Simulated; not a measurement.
**Single-point calculation of PtSe2F**

System: PtSe2F (slab, 4 atoms in the cell).
Method: DFT PBE+D3(BJ), scalar-relativistic, plane waves, PAW, PAW set soft_1, spin-polarised.

The structure derives from an entry of the Crystallography Open Database. Figures and captions count atoms from 1; the log counts them from 0 in places.

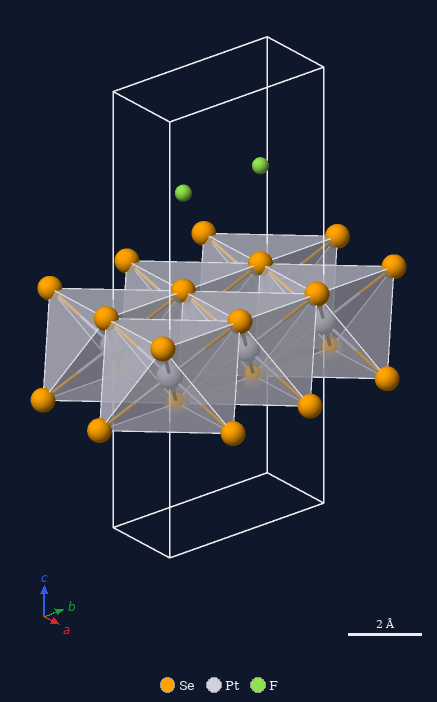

Fig. 1: The input geometry (polyhedral view of the 1 × 2 repeat of the cell, with the vacuum cut short, seen slightly off an axis; polyhedra are completed across the faces of the cell). An atom can appear more than once, as a periodic image.

### Input
```yaml
crystal:
  lattice:
    - [3.7070359042, 0.0, 0.0]
    - [-1.8535179521, 3.2103872658, 0.0]
    - [0.0, 0.0, 20.0490805486]
  atoms:
    - { symbol: Se, position: [0.6666666667, 0.3333333333, 0.199510396] }
    - { symbol: Pt, position: [0.0, 0.0, 0.2655752847] }
    - { symbol: Se, position: [0.3333333333, 0.6666666667, 0.3316401733] }
    - { symbol: F, position: [0.3333333333, 0.6666666667, 0.4712974506], spin: 1.0 }
basis:
  ecutwfc: 420
kpoints:
  mp_grid: { grid: [9, 9, 1] }
hamiltonian:
  xc: pbe
  pseudopotentials: { kind: paw, paw: { folder: soft_1 } }
  dispersion: d3bj
scf:
  occupations: { method: gaussian, width: 0.05 }
output:
  forces: true
  eigenvalues: true
  populations: true
magnetization:
  spin_polarized: true
efield:
  axis: 3
  dipole_correction: true
  ramp_width: 0.04
```

Hardware: 1 thread of Intel Xeon (Granite Rapids), 32 GiB of memory available, shared host.

Run as:
```bash
dft run input.yaml --threads 1 --pin off --max-ram 3072MiB --backend cpu --events-out ev --progress --plain --runs-dir out
```

### Output
```
Engine: dft, x86_64-unknown-linux-gnu
Pseudopotentials: kind: paw
Pseudopotential: Se, paw, valence charge 16, recommended cutoff 420 eV (normal), [file]
Pseudopotential: Pt, paw, valence charge 18, recommended cutoff 420 eV (normal), [file]
Pseudopotential: F, paw, valence charge 7, recommended cutoff 420 eV (normal), [file]
Functional definition: PBE
  parameter kappa = 0.804
  parameter beta = 0.06672455060314922
  exchange = pbe_x(kappa = kappa, mu = beta*pi^2/3)
  correlation = pbe_c(beta = beta)
Crystal: 4 atoms, lattice volume = 238.605 Å³
Basis set: ecut = 420 eV, 4687 PW (Γ), exchange–correlation on 50×50×270 points (8 copies of the dense FFT grid, shifted against one another)
Bands: 35, of which v1, the nominal top of the filled ones, is band 29 counted from 1 (28 counted from 0)
Symmetry: 6 space group operations
k-points: 12 of 81 (time reversal used)
Non-local potential: Se, projectors of the file, l = 0: 2, l = 1: 2, l = 2: 3, l = 3: 1
Non-local potential: Pt, projectors of the file, l = 0: 3, l = 1: 2, l = 2: 2, l = 3: 1
Non-local potential: F, projectors of the file, l = 0: 2, l = 1: 2, l = 2: 1
PAW form: soft (Blöchl's): semilocal exchange-correlation on the pseudo side does not see the compensation charge
PAW one-centre angular grid: Se, 590 points (default); XC on 64 Gauss nodes
PAW one-centre angular grid: Pt, 590 points (default); XC on 64 Gauss nodes
PAW one-centre angular grid: F, 110 points (default); XC on 64 Gauss nodes
Starting moments: Σ|m| = 1 μB on 1 of 4 sites
Initial wavefunctions: pseudopotential atomic-orbital guess
Functional: x = pbe(κ = 0.804, μ = 0.2195149727645171), c = pbe(β = 0.06672455060314922)
SCF iter   1: F=—  HF=-24271.676875 eV  |F-HF|=—  |Δ(HF+E_count)|=         —  Δρ=4.89e-2 (↑2.35e-2 ↓4.89e-2)  dr2=2.46e1  dr2_m=1.13e0  M=0.004 μB ∫|m|=0.112 μB  β_m=0.30  ethr=3.10e-3  p=0.000 e·Å  D=4.26e-6 V/Å  ΔV_dip=-0.00 eV  dr2_dipole=4.73e0  V_vac-E_F(+/−)=5.82/5.82 eV  ⟨swp⟩=7.9  Hψ=3693  notcnv=0
Mixer restart at iter 1: flushing history
efield: sawtooth ramp at fractional position 0.8154 (placed from the atoms, in the widest stretch of the axis that holds none; the zero of the levels goes with the place), width 0.0400; the density the first Hamiltonian is built on has a dipole p = 0.000 e·Å; the dipole correction subtracts the counter field D = 4.26e-6 V/Å, which shifts the + side's vacuum level by -0.00 eV against the − side's; the planar-averaged density in the ramp window peaks in size at 4.2e-6 e/Å³
preconditioner: auto → Resta (q_TF=auto, 2.149 Å⁻¹)  ε∞=2.9  [insulator: Δε(μ)=0.085 eV  Ē_g=8.966 eV  σ=0.050 eV  W_gap=0.66  n_scr=42 (ndim 8)  ℏωp=12.5 eV  f_vac=0.641  D(μ)=1.99/eV (n_scr^D=6)  ε∞_Penn≈2.9  vacuum switching on, ρ_ref=5.8e-3 e/Å³]
spin=Collinear: Resta preconditioning applied to the charge; magnetization (m = ρ↑ − ρ↓) channel mixes plain (no charge-response kernel on spin).
SCF iter   2: F=—  HF=-24270.585276 eV  |F-HF|=—  |Δ(HF+E_count)|=    1.09e0  Δρ=2.26e-2 (↑1.44e-2 ↓2.26e-2)  dr2=1.01e1  dr2_m=7.47e-2  M=0.975 μB ∫|m|=1.000 μB  β_m=0.26  ethr=3.10e-3  p=-0.402 e·Å  D=-3.05e-1 V/Å  ΔV_dip=6.12 eV  dr2_dipole=2.36e0  V_vac-E_F(+/−)=10.68/4.56 eV  ⟨swp⟩=4.6  Hψ=2057  notcnv=0  defer=42
preconditioner: auto → LDOS  [metal: Δε(μ)=0.017 eV  Ē_g=9.983 eV  σ=0.050 eV  W_gap=0.18  n_scr=42 (ndim 8)  ℏωp=12.9 eV  f_vac=0.646  D(μ)=9.07/eV (n_scr^D=82)]
spin=Collinear: LDOS preconditioning applied to the charge; magnetization (m = ρ↑ − ρ↓) channel mixes plain (no charge-response kernel on spin).
density mixer auto → msr1: a metal under ldos (density of states about μ 1.29 of a free-electron gas's, 42 screened modes)
SCF iter   3: F=—  HF=-24270.185537 eV  |F-HF|=—  |Δ(HF+E_count)|=   4.00e-1  Δρ=1.05e-2 (↑9.32e-3 ↓1.05e-2)  dr2=1.15e0  dr2_m=5.81e-2  M=0.560 μB ∫|m|=0.592 μB  β_m=0.54  ethr=3.10e-3  p=-0.264 e·Å  D=-2.00e-1 V/Å  ΔV_dip=4.01 eV  dr2_dipole=3.51e-4  V_vac-E_F(+/−)=9.39/5.38 eV  ⟨swp⟩=2.8  Hψ=1263  notcnv=0  defer=43
SCF iter   4: F=—  HF=-24270.021623 eV  |F-HF|=—  |Δ(HF+E_count)|=   1.64e-1  Δρ=6.54e-3 (↑3.84e-3 ↓6.54e-3)  dr2=1.10e-1  dr2_m=4.01e-2  M=0.856 μB ∫|m|=0.873 μB  β_m=0.52  ethr=2.01e-3  p=-0.307 e·Å  D=-2.32e-1 V/Å  ΔV_dip=4.66 eV  dr2_dipole=1.74e-3  V_vac-E_F(+/−)=9.97/5.31 eV  ⟨swp⟩=2.4  Hψ=1148  notcnv=0  defer=43
SCF iter   5: F=—  HF=-24270.192485 eV  |F-HF|=—  |Δ(HF+E_count)|=         —  Δρ=2.53e-2 (↑4.29e-3 ↓2.53e-2)  dr2=2.87e-1  dr2_m=4.39e-1  M=1.000 μB ∫|m|=1.036 μB  β_m=1.00  ethr=1.92e-4  p=-0.317 e·Å  D=-2.40e-1 V/Å  ΔV_dip=4.82 eV  dr2_dipole=2.25e-3  V_vac-E_F(+/−)=10.05/5.22 eV  ⟨swp⟩=2.0  Hψ=1355  notcnv=0  defer=43  κ⁻¹=5.2e-3(r=3)
SCF iter   6: F=—  HF=-24270.107090 eV  |F-HF|=—  |Δ(HF+E_count)|=   8.54e-2  Δρ=3.38e-3 (↑3.38e-3 ↓2.04e-3)  dr2=7.85e-2  dr2_m=7.13e-3  M=1.000 μB ∫|m|=1.043 μB  β_m=0.52  ethr=8.77e-5  p=-0.301 e·Å  D=-2.28e-1 V/Å  ΔV_dip=4.57 eV  dr2_dipole=4.65e-3  V_vac-E_F(+/−)=9.96/5.38 eV  ⟨swp⟩=2.8  Hψ=1451  notcnv=0  defer=43
SCF iter   7: F=—  HF=-24270.096374 eV  |F-HF|=—  |Δ(HF+E_count)|=         —  Δρ=1.34e-3 (↑1.17e-3 ↓1.34e-3)  dr2=6.21e-3  dr2_m=1.80e-3  M=1.000 μB ∫|m|=1.046 μB  β_m=0.52  ethr=8.77e-5  p=-0.298 e·Å  D=-2.26e-1 V/Å  ΔV_dip=4.53 eV  dr2_dipole=1.99e-4  V_vac-E_F(+/−)=9.84/5.31 eV  ⟨swp⟩=2.1  Hψ=1326  notcnv=0  defer=43
SCF iter   8: F=—  HF=-24270.097344 eV  |F-HF|=—  |Δ(HF+E_count)|=   9.70e-4  Δρ=7.17e-4 (↑5.33e-4 ↓7.17e-4)  dr2=1.26e-3  dr2_m=5.48e-4  M=1.000 μB ∫|m|=1.047 μB  β_m=0.70  ethr=1.09e-5  p=-0.298 e·Å  D=-2.26e-1 V/Å  ΔV_dip=4.53 eV  dr2_dipole=1.38e-8  V_vac-E_F(+/−)=9.81/5.29 eV  ⟨swp⟩=2.0  Hψ=1108  notcnv=0  defer=43
SCF iter   9: F=—  HF=-24270.097960 eV  |F-HF|=—  |Δ(HF+E_count)|=   6.15e-4  Δρ=1.51e-4 (↑8.49e-5 ↓1.51e-4)  dr2=1.50e-4  dr2_m=1.37e-5  M=1.000 μB ∫|m|=1.048 μB  β_m=0.72  ethr=2.22e-6  p=-0.295 e·Å  D=-2.24e-1 V/Å  ΔV_dip=4.49 eV  dr2_dipole=1.98e-5  V_vac-E_F(+/−)=9.77/5.28 eV  ⟨swp⟩=2.0  Hψ=1270  notcnv=0  defer=43
SCF iter  10: F=—  HF=-24270.097967 eV  |F-HF|=—  |Δ(HF+E_count)|=   6.79e-6  Δρ=4.04e-5 (↑3.07e-5 ↓4.04e-5)  dr2=1.47e-5  dr2_m=4.79e-7  M=1.000 μB ∫|m|=1.048 μB  β_m=0.63  ethr=2.63e-7  p=-0.295 e·Å  D=-2.23e-1 V/Å  ΔV_dip=4.48 eV  dr2_dipole=1.20e-6  V_vac-E_F(+/−)=9.77/5.29 eV  ⟨swp⟩=2.0  Hψ=1068  notcnv=0  defer=43
SCF iter  11: F=—  HF=-24270.097966 eV  |F-HF|=—  |Δ(HF+E_count)|=   1.08e-6  Δρ=1.90e-5 (↑9.86e-6 ↓1.90e-5)  dr2=1.23e-6  dr2_m=1.74e-7  M=1.000 μB ∫|m|=1.048 μB  β_m=0.79  ethr=2.57e-8  p=-0.294 e·Å  D=-2.23e-1 V/Å  ΔV_dip=4.48 eV  dr2_dipole=1.57e-9  V_vac-E_F(+/−)=9.76/5.29 eV  ⟨swp⟩=2.0  Hψ=1116  notcnv=0  defer=43
SCF iter  12: F=—  HF=-24270.097967 eV  |F-HF|=—  |Δ(HF+E_count)|=   1.30e-6  Δρ=4.48e-6 (↑3.66e-6 ↓4.48e-6)  dr2=2.83e-7  dr2_m=1.47e-8  M=1.000 μB ∫|m|=1.048 μB  β_m=0.73  ethr=2.16e-9  p=-0.294 e·Å  D=-2.23e-1 V/Å  ΔV_dip=4.48 eV  dr2_dipole=1.46e-9  V_vac-E_F(+/−)=9.76/5.29 eV  ⟨swp⟩=2.7  Hψ=1215  notcnv=0  defer=43
SCF iter  13: F=—  HF=-24270.097967 eV  |F-HF|=—  |Δ(HF+E_count)|=   7.73e-8  Δρ=4.46e-6 (↑1.82e-6 ↓4.46e-6)  dr2=1.63e-7  dr2_m=1.11e-8  M=1.000 μB ∫|m|=1.048 μB  β_m=0.65  ethr=4.96e-10  p=-0.294 e·Å  D=-2.23e-1 V/Å  ΔV_dip=4.48 eV  dr2_dipole=3.77e-8  V_vac-E_F(+/−)=9.76/5.29 eV  ⟨swp⟩=2.6  Hψ=1380  notcnv=0  defer=43
SCF iter  14: F=-24270.097967 eV  HF=-24270.097967 eV  |F-HF|=2.73e-9  |Δ(HF+E_count)|=   7.35e-9  Δρ=1.02e-6 (↑1.02e-6 ↓9.66e-7)  dr2=1.76e-8  dr2_m=5.75e-10  M=1.000 μB ∫|m|=1.048 μB  ethr=1.75e-10  p=-0.294 e·Å  D=-2.23e-1 V/Å  ΔV_dip=4.48 eV  dr2_dipole=1.70e-10  V_vac-E_F(+/−)=9.76/5.29 eV  ⟨swp⟩=14.4  Hψ=4331  notcnv=0
SCF 1 converged in 14 iterations: F = -24270.097967 eV  dr2 = 1.76e-8
  greatest PAW one-centre occupation: 1.000 electrons in one spin orbital (limit 2), on the Pt atom at site 1 (counted from 0), in its partial waves of l = 0
```

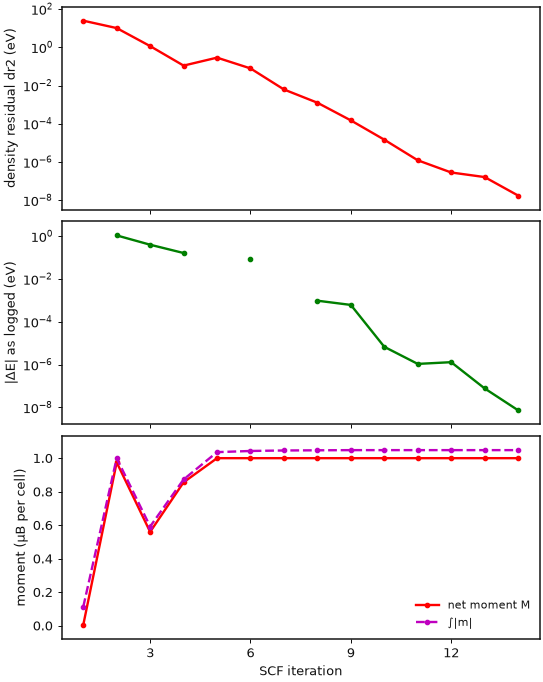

Fig. 2: Convergence of the self-consistent field: density residual dr2, size of the energy change and magnetic moment against the SCF iteration. The residual comes down, with one marked jump up, by a factor of about 2.5, at step 5. The net moment goes from 0.0 to 1.0 μB per cell.

```
SCF converged after 14 iterations
Magnetization: 1.0000 μB (29.0000 up, 28.0000 down)
Absolute magnetization: 1.0452 μB (∫|ρ↑−ρ↓|, with the PAW one-centre terms)
Spin contamination: 0.0038 ħ² per cell (⟨S²⟩ above its minimum at these occupations)
Per-site moments (μB) at R_I (Å): [(0.04812728729611115, 1.0382479964418059), (0.045604073564496174, 1.038247996006588), (0.07761916523715355, 1.038247996006588), (0.7544871634021494, 1.1550000007366699)]
Free energy (F): -24270.097967 eV
Harris-Foulkes:  -24270.097967 eV  (|F-HF|=2.73e-9)
Internal energy: -24270.097967 eV  (E = F + TS)
E sigma→0 (E₀):  -24270.097967 eV
Entropy (-TS):   -0.000000 eV (-0.000 meV/atom)
Fermi energy:    -2.351162 eV
Dipole field:    D = -0.223295 V/Å  (p = -0.294439 e·Å, saw-weighted, corrected)
Work function:   Φ+ = 9.7644 eV   Φ− = 5.2875 eV
Levels:          The Fermi level and band energies are counted from a zero that moves with the ramp; work functions are not
--- Per-component energies (eV) ---
  E_band       = -1762.857941
  E_kinetic    = 1006.663801
  E_local      = -50086.442601  (includes V_loc(G=0)·N_el)
  E_nonlocal   = -416.385729
  E_hartree    = 24528.912766
  E_xc         = -476.370824
  E_vxc        = -546.547810  (∫ρ·V_xc dr)
  E_paw        = -13948.402387  (= ΣΔE_a)
  E_vpaw       = -766.682266  (= ΣTr[D̂ρ^β])
  E_aug_tail   = 0.001094  (compensation charges beyond the density's cutoff)
  E_efield     = 0.032873  (sawtooth field / dipole correction)
  E_vefield    = -11.306251  (∫n·V_field dr)
  E_ewald      = 15122.849254
  E_disp       = -0.956215  (pairwise vdW)
  E_smearing   = -0.000000  (= −TS)
  E_closure    = -0.000000  (closes the sum)
  Σ components = -24270.097967   (vs F -24270.097967, Δ=0.00e0)
--- Forces (eV/Å), atoms counted from 1 ---
  atom   1  Se    -0.00000000     0.00000000    -0.06061187
  atom   2  Pt     0.00000000    -0.00000000     0.34310345
  atom   3  Se     0.00000000    -0.00000000     0.57490541
  atom   4  F     -0.00000000     0.00000000    -0.85743777
  max |Σ_I F_I| component: 4.08e-5 eV/Å
--- Band table (eV; the first three rows and the last of 24) ---
  k-point 0 ↑: bands = ["-101.2612", "-55.4077", "-55.4077", "-55.3759", "-50.2474", "-50.2473", "-50.2473", "-50.2392", "-50.2392", "-50.1101", "-50.1101", "-50.0775", "-50.0775", "-50.0650", "-22.7330", "-16.7983", "-15.0123", "-7.8676", "-7.8316", "-7.8316", "-5.6068", "-5.6068", "-5.4268", "-3.9351", "-3.1889", "-3.1889", "-2.9798", "-2.7067", "-2.7067", "0.2640", "0.2640", "2.1099", "2.9003", "3.3662", "4.7647"]
  k-point 1 ↑: bands = ["-101.2612", "-55.4089", "-55.4080", "-55.3759", "-50.2475", "-50.2473", "-50.2473", "-50.2392", "-50.2391", "-50.1101", "-50.1100", "-50.0775", "-50.0775", "-50.0650", "-22.7300", "-16.6657", "-15.0216", "-7.8556", "-7.7530", "-7.7356", "-5.8024", "-5.6972", "-5.4089", "-4.3307", "-3.2328", "-3.1966", "-2.9581", "-2.7102", "-2.5987", "-0.4956", "0.0808", "2.4527", "3.6052", "3.7285", "4.7938"]
  k-point 2 ↑: bands = ["-101.2612", "-55.4120", "-55.4089", "-55.3757", "-50.2475", "-50.2472", "-50.2472", "-50.2392", "-50.2390", "-50.1101", "-50.1099", "-50.0776", "-50.0774", "-50.0649", "-22.7226", "-16.2994", "-15.0485", "-7.8598", "-7.5702", "-7.4152", "-6.4856", "-5.8187", "-5.3866", "-4.8288", "-3.3552", "-3.2271", "-3.0839", "-2.9230", "-2.6709", "-1.2106", "-0.1337", "3.0252", "3.3550", "4.6041", "5.1538"]
  k-point 11 ↓: bands = ["-101.2349", "-55.3910", "-55.3910", "-55.3295", "-50.2302", "-50.2299", "-50.2264", "-50.2258", "-50.2240", "-50.1005", "-50.1001", "-50.0684", "-50.0678", "-50.0553", "-21.2379", "-15.0740", "-15.0476", "-7.9480", "-7.6068", "-7.5511", "-6.1763", "-6.1036", "-5.2305", "-4.9250", "-3.7177", "-3.6719", "-2.8381", "-2.8229", "-2.1980", "-0.7562", "-0.6547", "3.5671", "5.6928", "5.9881", "6.2179"]
--- Löwdin populations: 4 sites ---
  site symbol       q [e]    m [muB]
     0     Se     16.1892     0.0855
     1     Pt     17.4412     0.0383
     2     Se     15.9556     0.1018
     3      F      7.1923     0.7715
  spilling = 0.003888 (of n_electrons = 57.000000)
```

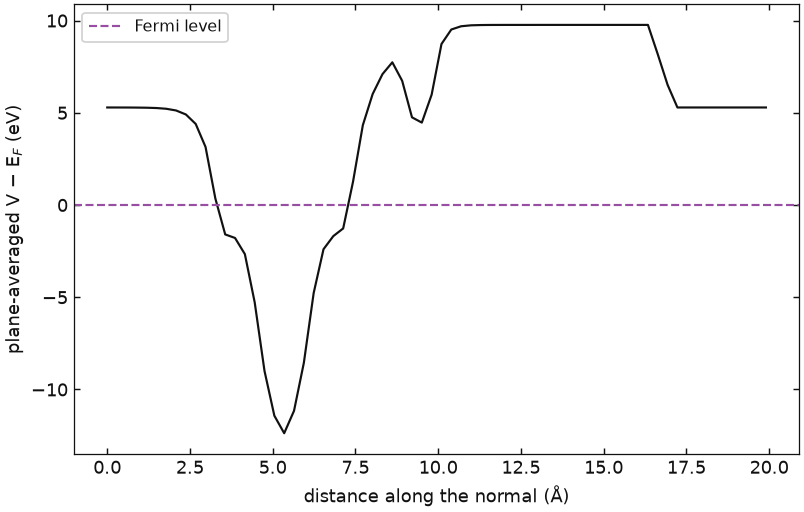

Fig. 3: Plane average of the electrostatic potential energy of an electron across the cell, from the Fermi level. The vacuum level lies 9.76 eV above the Fermi level on the upper side and 5.29 eV on the lower.

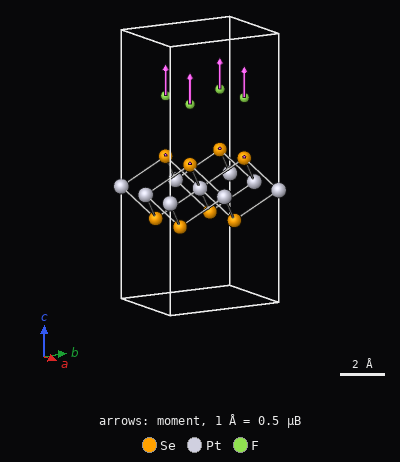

Fig. 4: Magnetic moments of the sites as pink arrows (ball-and-stick view of the 2 × 2 repeat of the cell, with the vacuum cut short, seen slightly off an axis); small moments hardly show. The run is collinear, so the axis drawn is arbitrary. Site moments: F4 (0.75 μB); Se3 (0.08 μB). They are counted near the atoms and needn't add up to the moment of the cell. Atoms are counted from 1 in the order of the input.

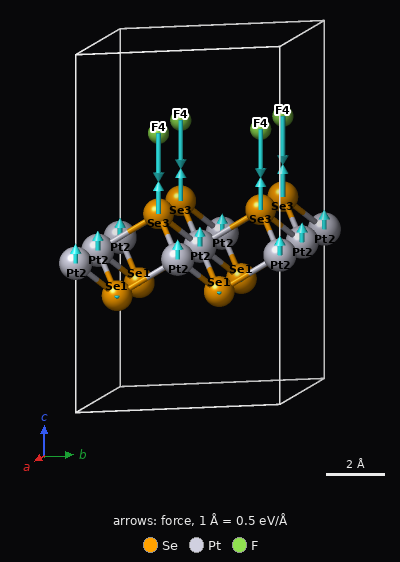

Fig. 5: Forces on the atoms as teal arrows (ball-and-stick view of the 2 × 2 repeat of the cell, with the vacuum cut short, seen slightly off an axis; atoms are numbered from 1 in the order of the input). The largest act on F4 (0.86 eV/Å); Se3 (0.57 eV/Å); Pt2 (0.34 eV/Å). The geometry is not a stationary point of this energy.

### Key numbers

- outcome: converged
- electrons treated: 57
- free energy: −24270.0980 eV
- work function, top face: 9.76 eV
- work function, bottom face: 5.29 eV
- Fermi energy: −2.351 eV
- gap on the k-point mesh: 0.31 eV
- net moment of the cell: 1.00 μB
- integrated absolute moment: 1.05 μB
- work function (upper face): 9.76 eV
- largest force (length of the vector): 0.857 eV/Å
- wall time: 16 s
- peak memory: 0.56 GiB

### Remarks

Warnings of the run: the state was not tested for a lower one. Spin–orbit coupling is left out, which matters for Pt.
